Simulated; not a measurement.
Run report: TaN, phonon calculation

The run: phonon calculation of TaN (P-6m2, 2 atoms in the cell). Method and program: DFT PBEsol, scalar-relativistic, plane waves, PAW, no spin polarisation.

The structure derives from an entry of the Crystallography Open Database. It belongs to a series of runs on one base structure; here: zone-centre phonons at 9 GPa.

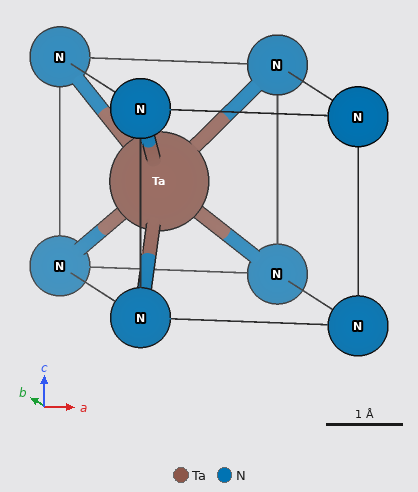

*The structure (ball-and-stick view of the cell of the calculation, seen slightly off an axis).*

Near neighbours in the crystal (not all of them lie inside the picture): Ta has 6 N at 2.20 Å and 8 Ta at 2.85 to 2.90 Å; N has 6 Ta at 2.20 Å.

The input:
```yaml
crystal:
  lattice:
    - [2.8998453112, 0.0, 0.0]
    - [-1.4499226556, 2.5113397065, 0.0]
    - [0.0, 0.0, 2.8505085283]
  atoms:
    - { symbol: Ta, position: [0.3333333333, 0.6666666667, 0.5] }
    - { symbol: "N", position: [0.0, 0.0, 0.0] }
basis:
  ecutwfc: 420
kpoints:
  mp_grid: { grid: [18, 18, 14] }
hamiltonian:
  xc: pbesol
scf:
  occupations: { method: fermi_dirac, width: 0.15 }
output:
  eigenvalues: true
phonons:
  method: dfpt
  eigenvectors: true
```

Run on 1 thread of Intel Xeon (Granite Rapids), 32 GiB of memory available, shared host.

Command:
```bash
dft run input.yaml --threads 1 --pin off --max-ram 3072MiB --backend cpu --events-out ev --progress --plain --runs-dir out
```

What the program printed:
```
zone centre: on kpoints.mp_grid the ground state, and the responses unless they are solved on pairs of k-points, stand on 728 of the mesh's 4536 k-points, reduced under 4 symmetry operations, with k and −k counted as one. Each operation leaves every solved displacement unchanged or reverses it
Engine: dft, x86_64-unknown-linux-gnu
Pseudopotentials: kind: paw
Pseudopotential: Ta, paw, valence charge 13, recommended cutoff 420 eV (normal), Ta.paw
Pseudopotential: N, paw, valence charge 5, recommended cutoff 420 eV (normal), N.paw
Functional definition: PBEsol
  exchange = pbesol_x
  correlation = pbesol_c
Crystal: 2 atoms, lattice volume = 20.759 Å³
Basis set: ecut = 420 eV, 405 PW (Γ), exchange–correlation on 40×40×40 points (8 copies of the dense FFT grid, shifted against one another)
Bands: 13, of which v1, the nominal top of the filled ones, is band 9 counted from 1 (8 counted from 0)
Symmetry: 12 space group operations
k-points: 728 of 4536 (irreducible under 4 space group operations, time reversal used)
Non-local potential: Ta, projectors of the file, l = 0: 3, l = 1: 2, l = 2: 2, l = 3: 1
Non-local potential: N, projectors of the file, l = 0: 2, l = 1: 2, l = 2: 1
PAW form: soft (Blöchl's): semilocal exchange-correlation on the pseudo side does not see the compensation charge
PAW frozen core: Ta, regenerated for the run's functional, and the local potential with it (the file was generated under x = pbe(κ = 0.804, μ = 0.2195149727645171), c = pbe(β = 0.06672455060314922))
PAW frozen core: N, regenerated for the run's functional, and the local potential with it (the file was generated under x = pbe(κ = 0.804, μ = 0.2195149727645171), c = pbe(β = 0.06672455060314922))
PAW one-centre angular grid: Ta, 590 points (default); XC on 64 Gauss nodes
PAW one-centre angular grid: N, 110 points (default); XC on 64 Gauss nodes
Initial density: superposition of atomic densities (neutral atoms: chi_scale 0, normalization atom), corrected by the library's trained network
Initial wavefunctions: pseudopotential atomic-orbital guess
Functional: x = pbesol(κ = 0.804, μ = 0.12345679012345678), c = pbesol(β = 0.046)
SCF iter   1: F=—  HF=-10187.647987 eV  |F-HF|=—  |Δ(HF+E_count)|=         —  Δρ=1.83e-2  dr2=6.71e-2  ethr=1.77e-3  ⟨swp⟩=5.3  Hψ=46689  notcnv=0
preconditioner: auto → none  [metal: Δε(μ)=0.083 eV  Ē_g=11.315 eV  σ=0.150 eV  W_gap=0.14  n_scr=8 (ndim 8)  ℏωp=25.8 eV  f_vac=0.000  D(μ)=0.11/eV (n_scr^D=0)  sad-step TF]
SCF iter   2: F=—  HF=-10187.640448 eV  |F-HF|=—  |Δ(HF+E_count)|=   7.54e-3  Δρ=1.12e-2  dr2=2.90e-2  ethr=3.73e-4  ⟨swp⟩=1.0  Hψ=15288  notcnv=0
SCF iter   3: F=—  HF=-10187.633889 eV  |F-HF|=—  |Δ(HF+E_count)|=   6.56e-3  Δρ=1.19e-3  dr2=1.67e-4  ethr=1.61e-4  ⟨swp⟩=2.2  Hψ=12095  notcnv=0
SCF iter   4: F=—  HF=-10187.633809 eV  |F-HF|=—  |Δ(HF+E_count)|=   8.04e-5  Δρ=2.43e-4  dr2=8.22e-6  ethr=9.28e-7  ⟨swp⟩=2.1  Hψ=15450  notcnv=0
SCF iter   5: F=—  HF=-10187.633806 eV  |F-HF|=—  |Δ(HF+E_count)|=   2.26e-6  Δρ=1.94e-5  dr2=3.59e-8  ethr=4.57e-8  ⟨swp⟩=2.4  Hψ=13933  notcnv=0
SCF iter   6: F=—  HF=-10187.633806 eV  |F-HF|=—  |Δ(HF+E_count)|=   7.69e-7  Δρ=3.37e-6  dr2=6.63e-10  ethr=1.99e-10  ⟨swp⟩=2.1  Hψ=15632  notcnv=0
SCF iter   7: F=—  HF=-10187.633806 eV  |F-HF|=—  |Δ(HF+E_count)|=  2.66e-10  Δρ=5.19e-7  dr2=2.85e-11  ethr=3.68e-12  ⟨swp⟩=2.4  Hψ=15841  notcnv=0
SCF iter   8: F=-10187.633806 eV  HF=-10187.633806 eV  |F-HF|=7.28e-12  |Δ(HF+E_count)|=    0.00e0  Δρ=4.53e-8  dr2=2.59e-13  ethr=1.00e-12  ⟨swp⟩=6.0  Hψ=38823  notcnv=0
the search or the solves at the SCF's close seem to have found levels that the self-consistency loop had missed (the run counts 2). By its estimate they hold under 1e-12 electrons; where the run keeps them, the occupations were computed again with them
SCF 1 converged in 8 iterations: F = -10187.633806 eV  dr2 = 2.59e-13
  greatest PAW one-centre occupation: 1.000 electrons in one spin orbital (limit 2), on the Ta atom at site 0 (counted from 0), in its partial waves of l = 0
DFPT response loops at Γ: preconditioner auto → Kerker (q_TF=auto, 2.664 Å⁻¹) (partly filled bands, converged f_vac=0.000); β = 1.00, the filter's whole step (`scf.mixing.beta` (0.50) is not read by the response loops under this deck's `scf.mixing.preconditioner`; to damp them name `kerker` or `kerker_dos`, under which they read `scf.mixing.beta`, and type it under 1.00, their step now; both keys bind the ground state too); Broyden in place of MSR1
SCF converged after 8 iterations
Free energy (F): -10187.633806 eV
Harris-Foulkes:  -10187.633806 eV  (|F-HF|=7.28e-12)
Internal energy: -10187.624077 eV  (E = F + TS)
E sigma→0 (E₀):  -10187.628942 eV
Entropy (-TS):   -0.009728 eV (-4.864 meV/atom)
Fermi energy:    20.959615 eV
--- Per-component energies (eV) ---
  E_band       = -39.953339
  E_kinetic    = 501.921973
  E_local      = -579.617573  (includes V_loc(G=0)·N_el)
  E_nonlocal   = 63.105074
  E_hartree    = 196.507916
  E_xc         = -278.820473
  E_vxc        = -282.857698  (∫ρ·V_xc dr)
  E_paw        = -8395.818567  (= ΣΔE_a)
  E_vpaw       = -135.521165  (= ΣTr[D̂ρ^β])
  E_aug_tail   = 0.000216  (compensation charges beyond the density's cutoff)
  E_ewald      = -1695.144388
  E_core_change = 0.241745  (= ΣΔE_core)
  E_smearing   = -0.009728  (= −TS)
  E_closure    = 0.000000  (closes the sum)
  Σ components = -10187.633806   (vs F -10187.633806, Δ=0.00e0)
--- Band table (eV; the first three rows and the last of 728) ---
  k-point 0: bands = ["-47.3535", "-13.7054", "-13.4148", "-13.4148", "2.9289", "16.2019", "16.2019", "16.5248", "17.9512", "23.4193", "24.6771", "24.6771", "25.1299"]
  k-point 1: bands = ["-47.3506", "-13.7626", "-13.4103", "-13.4103", "3.0441", "16.1414", "16.2462", "16.2462", "18.2737", "23.6015", "23.9178", "23.9178", "25.6908"]
  k-point 2: bands = ["-47.3423", "-13.9197", "-13.3975", "-13.3975", "3.3734", "15.3079", "16.3715", "16.3715", "18.9994", "22.9564", "22.9564", "24.0850", "26.0498"]
  k-point 727: bands = ["-47.2044", "-14.4509", "-14.2202", "-13.7786", "5.0687", "13.0490", "13.9098", "16.7082", "19.8789", "25.2710", "26.2113", "27.3067", "28.3906"]
--- Phonons (Γ-DFPT): 4 representative perturbations + reference, on 728 of 4536 k-points (Σ response iterations 12) ---
  k mesh reduced under 4 symmetry operations, with k and −k counted as one. Each operation leaves every solved displacement unchanged or reverses it
  ASR residual: 1.019e-4 → 0.000e0 eV/Å²; symmetrization residual: 5.755e-7 eV/Å²
  ASR residual per site (eV/Å²): 1.02e-4 3.39e-5
  Γ frequencies (cm⁻¹): 0.00 0.00 0.00 552.20 552.20 585.12
  non-analytic LO–TO correction: not included (Born effective charges unavailable; polar crystals: no LO–TO splitting at Γ)
```

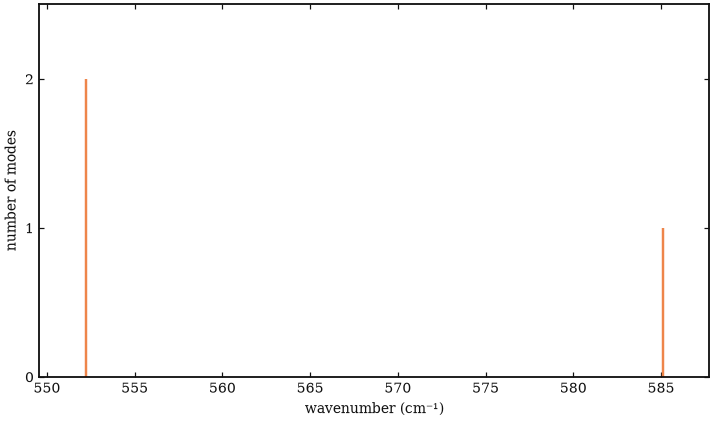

*Optical phonons at the zone centre (no LO–TO term); neighbouring modes closer than 3 cm⁻¹ are counted in one stick.*

3 modes from 552 to 585 cm⁻¹, none imaginary.

Key numbers:

```tsv
quantity	value
outcome	converged
space group (tolerance 0.01 Å)	P-6m2 (187)
electrons treated	18
free energy	−10187.6338 eV
Fermi energy	20.960 eV
gap on the k-point mesh	none (metallic)
wall time	40 s
peak memory	0.92 GiB
```

Remarks:

Results for this metal are sensitive to the k-point mesh. Spin–orbit coupling is left out, which matters for Ta.
